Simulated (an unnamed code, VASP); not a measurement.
**LaS: VASP beside the unnamed code**

Aim: how closely do two programs agree when they are given the same cell, functional and k mesh?

Method: plane waves, with VASP 6.6.1 beside it; zone-centre phonons at LDA, in the unnamed code.

## Step 1: The structure

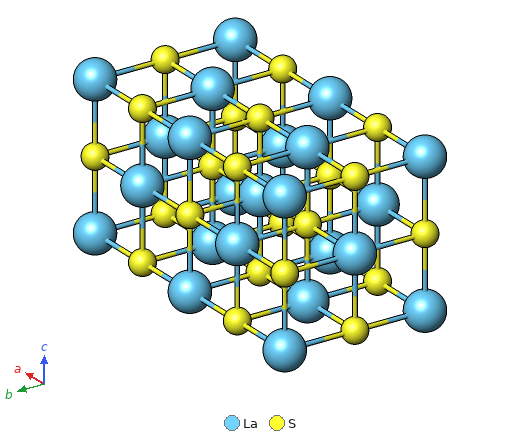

The cell as given, from a free direction (lanthanum blue, sulfur yellow). 2×1×1 cells are drawn. This picture shows the conventional cell, with its axes. Some periodic images of atoms are drawn too.

Structure file:

```cif
data_structure
_symmetry_space_group_name_H-M 'Fm-3m'
_symmetry_Int_Tables_number 225
_cell_length_a 5.7665
_cell_length_b 5.7665
_cell_length_c 5.7665
_cell_angle_alpha 90.000
_cell_angle_beta 90.000
_cell_angle_gamma 90.000
_cell_volume 191.75
loop_
_atom_site_label
_atom_site_type_symbol
_atom_site_symmetry_multiplicity
_atom_site_Wyckoff_symbol
_atom_site_fract_x
_atom_site_fract_y
_atom_site_fract_z
_atom_site_occupancy
La1 La 4 a 0.00000 0.00000 0.00000 1
S1 S 4 b 0.50000 0.00000 0.00000 1
```

## Step 2: unnamed code: zone-centre phonons, LDA

The unnamed code runs on its default PAW (the set named soft_2) files.

Second derivatives magnify differences that forces hide, and they need a tight electronic threshold.

The input, input.yaml:

```yaml
crystal:
  lattice:
    - [0.0, 2.8832253057, 2.8832253057]
    - [2.8832253057, 0.0, 2.8832253057]
    - [2.8832253057, 2.8832253057, 0.0]
  atoms:
    - { symbol: La, position: [0.0, 0.0, 0.0] }
    - { symbol: S, position: [0.5, 0.5, 0.5] }
hamiltonian:
  xc: lda
  pseudopotentials: { kind: paw }
kpoints:
  mp_grid: { grid: [10, 10, 10] }
scf:
  occupations: { method: methfessel_paxton, width: 0.15 }
phonons:
  method: dfpt
  qpoints: [[0, 0, 0]]
```

Launch:

```sh
> dft run input.yaml --threads 4 --pin off --max-ram 9216MiB --backend cpu --events-out ev --progress --plain --runs-dir out
```

Numbers of over 12 decimals in the logs are rounded to 6 here.

The log of the run:

```text
Engine: dft, x86_64-unknown-linux-gnu
Pseudopotentials: kind: paw
Pseudopotential: La, paw, valence charge 11, recommended cutoff 420 eV (normal), La.paw
Pseudopotential: S, paw, valence charge 6, recommended cutoff 420 eV (normal), S.paw
Functional definition: SPW92
  exchange = slater_x
  correlation = pw_c
Crystal: 2 atoms, lattice volume = 47.936 Å³
Basis set: ecut = 420 eV, 941 PW (Γ), exchange–correlation on 60×60×60 points (8 copies of the dense FFT grid, shifted against one another)
Bands: 13, of which v1, the nominal top of the filled ones, is band 9 counted from 1 (8 counted from 0)
Symmetry: 48 space group operations
k-points: 102 of 1000 (irreducible under 8 space group operations, time reversal used)
Non-local potential: La, projectors of the file, l = 0: 3, l = 1: 2, l = 2: 2, l = 3: 3
Non-local potential: S, projectors of the file, l = 0: 2, l = 1: 2, l = 2: 2
PAW form: soft (Blöchl's): semilocal exchange-correlation on the pseudo side does not see the compensation charge
PAW frozen core: La, regenerated for the run's functional, and the local potential with it (the file was generated under x = pbe(κ = 0.804, μ = 0.219515), c = pbe(β = 0.066725))
PAW frozen core: S, regenerated for the run's functional, and the local potential with it (the file was generated under x = pbe(κ = 0.804, μ = 0.219515), c = pbe(β = 0.066725))
PAW one-centre angular grid: La, 590 points (default); XC on 64 Gauss nodes
PAW one-centre angular grid: S, 110 points (default); XC on 64 Gauss nodes
Initial density: superposition of atomic densities (neutral atoms: chi_scale 0, normalization atom), corrected by the library's trained network
Initial wavefunctions: pseudopotential atomic-orbital guess
Functional: x = slater, c = lda
SCF iter   1: F=—  HF=-6950.228190 eV  |F-HF|=—  |Δ(HF+E_count)|=         —  Δρ=5.06e-3  dr2=1.08e-2  ethr=1.77e-3  ⟨swp⟩=4.5  Hψ=6671  notcnv=0
preconditioner: auto → Kerker (q_TF=auto, 2.295 Å⁻¹)  [metal: Δε(μ)=0.098 eV  Ē_g=11.609 eV  σ=0.150 eV  W_gap=0.46  n_scr=14 (ndim 8)  ℏωp=20.8 eV  f_vac=0.000  D(μ)=1.05/eV (n_scr^D=8)]
SCF iter   2: F=—  HF=-6950.224710 eV  |F-HF|=—  |Δ(HF+E_count)|=   3.48e-3  S|Δr|=    0.00e0  Δρ=2.51e-3  dr2=2.25e-3  ethr=6.36e-5  ⟨swp⟩=2.0  Hψ=3420  notcnv=0  defer=12
SCF iter   3: F=—  HF=-6950.224175 eV  |F-HF|=—  |Δ(HF+E_count)|=   5.35e-4  S|Δr|=    0.00e0  Δρ=5.82e-4  dr2=1.34e-4  ethr=1.32e-5  ⟨swp⟩=2.2  Hψ=1740  notcnv=0  defer=12
SCF iter   4: F=—  HF=-6950.224148 eV  |F-HF|=—  |Δ(HF+E_count)|=   2.77e-5  S|Δr|=    0.00e0  Δρ=8.13e-5  dr2=3.09e-6  ethr=7.91e-7  ⟨swp⟩=2.0  Hψ=1794  notcnv=0  defer=12
SCF iter   5: F=—  HF=-6950.224148 eV  |F-HF|=—  |Δ(HF+E_count)|=   3.39e-7  S|Δr|=    0.00e0  Δρ=2.15e-5  dr2=2.46e-7  ethr=1.82e-8  ⟨swp⟩=2.1  Hψ=1760  notcnv=0  defer=12
SCF iter   6: F=—  HF=-6950.224148 eV  |F-HF|=—  |Δ(HF+E_count)|=   4.84e-7  S|Δr|=    0.00e0  Δρ=4.46e-6  dr2=1.07e-8  ethr=1.45e-9  ⟨swp⟩=1.0  Hψ=1314  notcnv=0  defer=12
SCF iter   7: F=—  HF=-6950.224148 eV  |F-HF|=—  |Δ(HF+E_count)|=   1.52e-9  S|Δr|=    0.00e0  Δρ=7.27e-7  dr2=3.38e-10  ethr=6.27e-11  ⟨swp⟩=2.5  Hψ=2202  notcnv=0  defer=12
SCF iter   8: F=—  HF=-6950.224148 eV  |F-HF|=—  |Δ(HF+E_count)|=  2.55e-11  S|Δr|=    0.00e0  Δρ=2.10e-7  dr2=1.33e-11  ethr=1.99e-12  ⟨swp⟩=2.0  Hψ=1779  notcnv=0  defer=12
SCF iter   9: F=-6950.224148 eV  HF=-6950.224148 eV  |F-HF|=2.73e-12  |Δ(HF+E_count)|=  9.09e-13  S|Δr|=    0.00e0  Δρ=1.87e-8  dr2=7.33e-14  ethr=1.00e-12  ⟨swp⟩=5.5  Hψ=5285  notcnv=0
SCF 1 converged in 9 iterations: F = -6950.224148 eV  dr2 = 7.33e-14
  greatest PAW one-centre occupation: 0.972 electrons in one spin orbital (limit 2), on the La atom at site 0 (counted from 0), in its partial waves of l = 0
DFPT response loops at Γ: preconditioner auto → Kerker (q_TF=auto, 2.295 Å⁻¹) (partly filled bands, converged f_vac=0.000); β = 1.00, the filter's whole step (`scf.mixing.beta` (0.50) is not read by the response loops under this deck's `scf.mixing.preconditioner`; to damp them name `kerker` or `kerker_dos`, under which they read `scf.mixing.beta`, and type it under 1.00, their step now; both keys bind the ground state too); Broyden in place of MSR1
SCF converged after 9 iterations
Stability not checked: this state was not tested for a lower state beside it, because cold or Methfessel-Paxton smearing, or corrected tetrahedra, fill the levels in a way that the test cannot read (fill_not_monotonic; see scf.lower_state_search)
Free energy (F): -6950.224148 eV
Harris-Foulkes:  -6950.224148 eV  (|F-HF|=2.73e-12)
Internal energy: -6950.225776 eV  (E = F + TS)
E sigma→0 (E₀):  -6950.224555 eV
Entropy (-TS):   0.001628 eV (0.814 meV/atom)
Fermi energy:    12.032720 eV
--- Per-component energies (eV) ---
  E_band       = -14.225644
  E_kinetic    = 303.259929
  E_local      = -373.968114  (includes V_loc(G=0)·N_el)
  E_nonlocal   = 129.623767
  E_hartree    = 119.258388
  E_xc         = -236.821394
  E_vxc        = -238.041845  (∫ρ·V_xc dr)
  E_paw        = -5813.703380  (= ΣΔE_a)
  E_vpaw       = -73.616158  (= ΣTr[D̂ρ^β])
  E_aug_tail   = 0.000001  (compensation charges beyond the density's cutoff)
  E_ewald      = -1078.350886
  E_core_change = 0.475914  (= ΣΔE_core)
  E_smearing   = 0.001628  (= −TS)
  E_closure    = 0.000000  (closes the sum)
  Σ components = -6950.224148   (vs F -6950.224148, Δ=0.00e0)
--- Band table (eV; the first three rows and the last of 102) ---
  k-point 0: bands = [... 5 lower, 8.8233, 8.8233, 8.8233, 12.1912, 12.1912, 12.1912, 13.2320, 13.2320]
  k-point 1: bands = [... 5 lower, 8.4633, 8.5972, 8.5972, 12.1381, 12.3416, 12.3416, 13.4666, 13.4666]
  k-point 2: bands = [... 5 lower, 7.6957, 8.1164, 8.1164, 12.1706, 12.7357, 12.7357, 13.7807, 13.7807]
  k-point 101: bands = [... 5 lower, 7.3981, 8.4138, 8.4188, 11.8358, 13.0565, 13.8394, 13.8819, 13.9217]
--- Phonons (Γ-DFPT): 2 representative perturbations + reference, on 102 of 1000 k-points (Σ response iterations 6) ---
  k mesh reduced under 8 symmetry operations, with k and −k counted as one. Each operation leaves every solved perturbation unchanged. A smaller set is not used because it would not reduce the number of displacements times k-points to solve
  ASR residual: 2.020e-6 → 0.000e0 eV/Å²; symmetrization residual: 4.833e-7 eV/Å²
  ASR residual per site (eV/Å²): 2.02e-6 1.90e-6
  Γ frequencies (cm⁻¹): 0.00 0.00 0.00 275.69 275.69 275.69
  non-analytic LO–TO correction: not included (Born effective charges unavailable; polar crystals: no LO–TO splitting at Γ)
--- Phonons (arbitrary-q DFPT): 1 explicit q-point ---
  q = [0, 0, 0] (of the zone-centre solve; hermiticity 1.33e-7, symmetrization 1.67e-14): 0.00 0.00 0.00 275.69 275.69 275.69
  sum rule: each row above includes the acoustic sum rule's correction from the zone centre's row sums; it moved no ω² by more than (0.13 cm⁻¹)²
```

The job ended after 3 s (4 threads of Intel Xeon 6975P-C (Granite Rapids), shared host; peak memory 0.61 GiB; 10 s of CPU time).

(Continued in part 2 of 2.)

[Lines on the potential files, build, host, timing and source positions are cut from VASP's logs without a mark.]

[Logs are printed without paths, hosts, clocks, repeated set-up lines and the standing remarks that a program may print on its own settings, such as how far it seeks lower states.]

[Hosts, paths, dates, database ids (printed as entryN), source tags and the programs' standing remarks are cut or masked in the printed files.]
